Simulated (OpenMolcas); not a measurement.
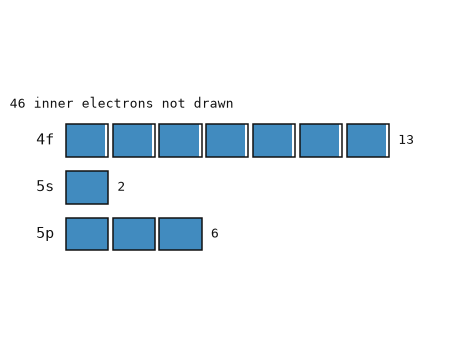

Fig. 1: The outer shells of the leading configuration of the lowest level: a box for each of the 2l + 1 orbitals, shaded by the share of the shell that is filled, with the electron count at the right.

## Tm²⁺: multiconfigurational calculation

System: Tm²⁺, among 2 point charges of −1.5 e at 2.87 Å, linear (D∞h), whose field is part of the energies.
Method: state-averaged CASSCF, active space 13 electrons in the shell 4f, basis ANO-RCC-VDZP, DKH2 scalar Hamiltonian, spin-orbit coupling by RASSI with atomic mean-field integrals (OpenMolcas).

**Results in brief**

- outcome: converged
- energy of the lowest spin-free term: −13555.20937 hartree
- energy of the lowest spin-orbit level: −13555.22623 hartree
- largest spread among components of a term: 0.0 cm⁻¹
- hardware: 1 CPU thread, shared host
- wall time: 2.3 s

**Remarks**

Without dynamic correlation the splittings between terms come out too large, often by 20 to 50 %. Limits: point charges have no covalency.

**The input**
```
&GATEWAY
Coord
1

Tm 0.0 0.0 0.0
Basis=ANO-RCC-VDZP
Group=XYZ
NoMove
AngMom=0.0 0.0 0.0
AMFI
XField
1 Angstrom 0
0.000000 0.000000 2.870000 -1.500000
&SEWARD
&RASSCF
FileOrb=start.orb
Symmetry=2
Spin=2
nActEl=13 0 0
Inactive=15 12
Ras2=0 7
CIRoot=7 7 1
SDav=7
CIMx=300
Iter=120 100
PrWF=0.3
OrbListing=Nothing
MaxOrb=0
>>> COPY $Project.JobIph JOB001
&RASSI
NrOfJobIphs=1 7
1 2 3 4 5 6 7
IphNames
JOB001
EJob
SpinOrbit
DIPRint=1.0
SOCoupling=1000.0
Subsets=2
Property=9
'ANGMOM' 1 'ANGMOM' 2 'ANGMOM' 3 'MLTPL  1' 1 'MLTPL  1' 2 'MLTPL  1' 3
'AMFI' 1 'AMFI' 2 'AMFI' 3
SOProperty=3
'ANGMOM' 1 'ANGMOM' 2 'ANGMOM' 3
```

The file start.orb holds starting orbitals from an earlier step. A driver script formed the levels outside the program, from RASSI's spin-orbit matrix and the active-space energies, averaged over the components of each term or state.

Command:
```bash
OMP_NUM_THREADS=1 MOLCAS_MEM=2252 MOLCAS_PROJECT=a pymolcas a.inp > a.log  # once for each step of the input, in one work folder
```

**Log (extracts)**
```
--- SEWARD ---
Basis set label: TM.ANO-RCC...7S6P4D2F1G.

      Electronic valence basis set:
      ------------------
      Associated Effective Charge  69.000000 au
      Associated Actual Charge     69.000000 au
      Nuclear Model: Point charge

      Shell  nPrim  nBasis  Cartesian Spherical Contaminant
         s      25       7        X
         p      22       6        X
         d      15       4                 X
         f      11       2                 X
         g       4       1                 X
                  Relativistic Douglas-Kroll-Hess integrals:
                    - DKH order of Hamiltonian: 2
                    - DKH order of Properties : 0
                  Atomic mean-field integrals
--- RASSCF ---
Wave function specifications:
      -----------------------------

      Number of closed shell electrons          54
      Number of electrons in active shells      13
      Max number of holes in RAS1 space          0
      Max nr of electrons in RAS3 space          0
      Number of inactive orbitals               27
      Number of active orbitals                  7
      Number of secondary orbitals              34
      Spin quantum number                      0.5
      State symmetry                             2
Orbital specifications:
      -----------------------

      Symmetry species                           1   2
                                                ag  au
      Frozen orbitals                            0   0
      Inactive orbitals                         15  12
      Active orbitals                            0   7
      RAS1 orbitals                              0   0
      RAS2 orbitals                              0   7
      RAS3 orbitals                              0   0
      Secondary orbitals                        21  13
      Deleted orbitals                           0   0
      Number of basis functions                 36  32
      Number of CSFs                             7
      Number of root(s) required                 7
      Iter CI   SX   CI       RASSCF       Energy    max ROT     max BLB   max BLB  Level Ln srch  Step   QN
          iter iter root      energy       change     param      element    value   shift minimum  type update
 Nr of preliminary CI iterations:   1
      Total energies have been shifted. Add               -13000.00 au
        1   1   10    0  -555.19386273    0.00E+00  -2.12E-02   19  32 2 -1.29E-01*  0.00   0.00    SX    NO
        2   1    9    0  -555.18897635    4.89E-03*  2.66E-02   16  29 2  1.68E-01*  0.00   0.00    SX    NO
        3   1   10    0  -555.17393628    1.50E-02*  3.71E-02   19  32 2 -2.28E-01*  0.00   0.00    SX    NO
        4   1    9    0  -555.14273839    3.12E-02*  4.98E-02   13  26 2  3.26E-01*  0.00   0.00    SX    NO
        5   1   10    0  -555.09914886    4.36E-02*  3.59E-02   19  32 2 -4.13E-01*  0.03   0.43    SX   YES
        6   1    9    0  -555.19786230   -9.87E-02* -7.81E-03   13  26 2  1.14E-01*  0.00   0.79    QN   YES
        7   1    7    0  -555.20565135   -7.79E-03*  5.10E-04   10  23 2  2.70E-03*  0.00   0.98    QN   YES
        8   1    7    0  -555.20566053   -9.18E-06* -4.34E-05   10  20 2 -1.32E-04*  0.00   1.03    QN   YES
        9   1    5    0  -555.20566057   -4.18E-08* -2.40E-05    9  25 2 -2.28E-05   0.00   1.07    QN   YES
       10   1    5    0  -555.20566057   -7.33E-10   1.04E-05   17  20 2 -3.95E-06   0.00   1.05    QN   YES
      Convergence after 10 iterations
       11   1    5    0  -555.20566057   -6.18E-11   1.04E-05    9  25 2  2.13E-06   0.00   1.05    QN   YES
      Natural orbitals and occupation numbers for root  1
      sym 2:   2.000000   2.000000   2.000000   1.000000   2.000000   2.000000   2.000000
      Natural orbitals and occupation numbers for root  2
      sym 2:   2.000000   2.000000   2.000000   2.000000   1.000000   2.000000   2.000000
      Natural orbitals and occupation numbers for root  3
      sym 2:   2.000000   2.000000   1.000000   2.000000   2.000000   2.000000   2.000000
::    RASSCF root number  1 Total energy: -13555.20937247
::    RASSCF root number  2 Total energy: -13555.20826533
::    RASSCF root number  3 Total energy: -13555.20826533
::    RASSCF root number  4 Total energy: -13555.20543538
::    RASSCF root number  5 Total energy: -13555.20543538
::    RASSCF root number  6 Total energy: -13555.20142506
::    RASSCF root number  7 Total energy: -13555.20142506
--- RASSI ---
SPIN-FREE ENERGIES:
  (Shifted by EMIN (a.u.) =     -13555.2093724663)

 SF State       Relative EMIN(au)   Rel lowest level(eV)    D:o, cm**(-1)      L_eff

     1             0.0000000000        0.0000000000              0.0000         3.0
     2             0.0011071318        0.0301265921            242.9874         3.0
     3             0.0011071318        0.0301265921            242.9874         3.0
     4             0.0039370884        0.1071336333            864.0910         3.0
     5             0.0039370884        0.1071336333            864.0910         3.0
     6             0.0079474098        0.2162600380           1744.2548         3.0
     7             0.0079474098        0.2162600380           1744.2548         3.0
     Dipole printing threshold changed to   1.00000000E+00
Eigenvalues of complex Hamiltonian:
   -----------------------------------
  (Shifted by EMIN (a.u.) =     -13555.2093724663)

 SO State       Relative EMIN(au)   Rel lowest level(eV)    D:o, cm**(-1)     J-value

     1            -0.0168580799        0.0000000000              0.0000         3.5
     2            -0.0168580799        0.0000000000              0.0000         3.5
     3            -0.0154160359        0.0392400152            316.4921         3.2
     4            -0.0154160359        0.0392400152            316.4921         3.2
     5            -0.0127779589        0.1110257465            895.4830         2.6
     6            -0.0127779589        0.1110257465            895.4830         2.6
     7            -0.0092388018        0.2073311174           1672.2382         1.4
     8            -0.0092388018        0.2073311174           1672.2382         1.4
     9             0.0237380840        1.1046778955           8909.8281         2.5
    10             0.0237380840        1.1046778955           8909.8281         2.5
    11             0.0261886414        1.1713609588           9447.6633         2.1
    12             0.0261886414        1.1713609588           9447.6633         2.1
    13             0.0303474113        1.2845268532          10360.4078         1.2
    14             0.0303474113        1.2845268532          10360.4078         1.2
Weights of the five most important spin-orbit-free states for each spin-orbit state.

 SO State  Total energy (au)           Spin-free states, spin, and weights
 -------------------------------------------------------------------------------------------------------
    1        -0.016858       1 0.5  0.5847    2 0.5  0.2076    3 0.5  0.2076    4 0.5  0.0000    5 0.5  0.0000
    2        -0.016858       1 0.5  0.5847    2 0.5  0.2076    3 0.5  0.2076    4 0.5  0.0000    5 0.5  0.0000
    3        -0.015416       3 0.5  0.3708    2 0.5  0.3708    5 0.5  0.1292    4 0.5  0.1292    1 0.5  0.0000
    4        -0.015416       3 0.5  0.3708    2 0.5  0.3708    5 0.5  0.1292    4 0.5  0.1292    1 0.5  0.0000
    5        -0.012778       4 0.5  0.4396    5 0.5  0.4396    7 0.5  0.0604    6 0.5  0.0604    3 0.5  0.0000
    6        -0.012778       4 0.5  0.4396    5 0.5  0.4396    7 0.5  0.0604    6 0.5  0.0604    3 0.5  0.0000
    7        -0.009239       6 0.5  0.5000    7 0.5  0.5000    5 0.5  0.0000    4 0.5  0.0000    3 0.5  0.0000
    8        -0.009239       6 0.5  0.5000    7 0.5  0.5000    4 0.5  0.0000    5 0.5  0.0000    3 0.5  0.0000
    9         0.023738       1 0.5  0.4153    2 0.5  0.2924    3 0.5  0.2924    5 0.5  0.0000    4 0.5  0.0000
   10         0.023738       1 0.5  0.4153    2 0.5  0.2924    3 0.5  0.2924    5 0.5  0.0000    4 0.5  0.0000
   11         0.026189       5 0.5  0.3708    4 0.5  0.3708    3 0.5  0.1292    2 0.5  0.1292    1 0.5  0.0000
   12         0.026189       5 0.5  0.3708    4 0.5  0.3708    3 0.5  0.1292    2 0.5  0.1292    1 0.5  0.0000
```

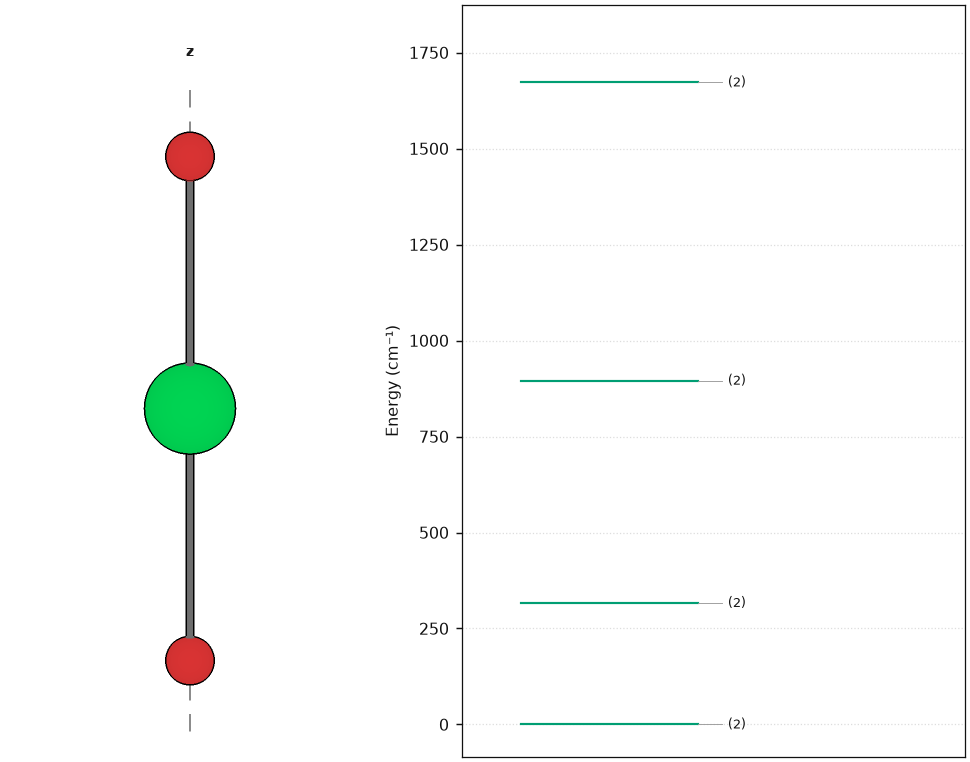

Fig. 2: Tm²⁺ (4f¹³) among 2 point charges of −1.5 e at 2.87 Å, arranged as: linear (D∞h), with its levels. Labels give the representation in O, Td, D4 or D3 as the site allows (double group for half-integer spin) where it could be assigned and, in brackets, the degeneracy; spin-free states, where drawn, share the zero of the spin-orbit levels. The ground level is a Kramers doublet, 100 % from states of spin multiplicity 2, effective J = 3.50, with |mJ| = 1/2 the largest share (100 %). Its principal g values are 1.17, 4.58 and 4.58, easy-plane. The next level lies at 316 cm⁻¹. The lowest J multiplet spreads over 1,670 cm⁻¹.
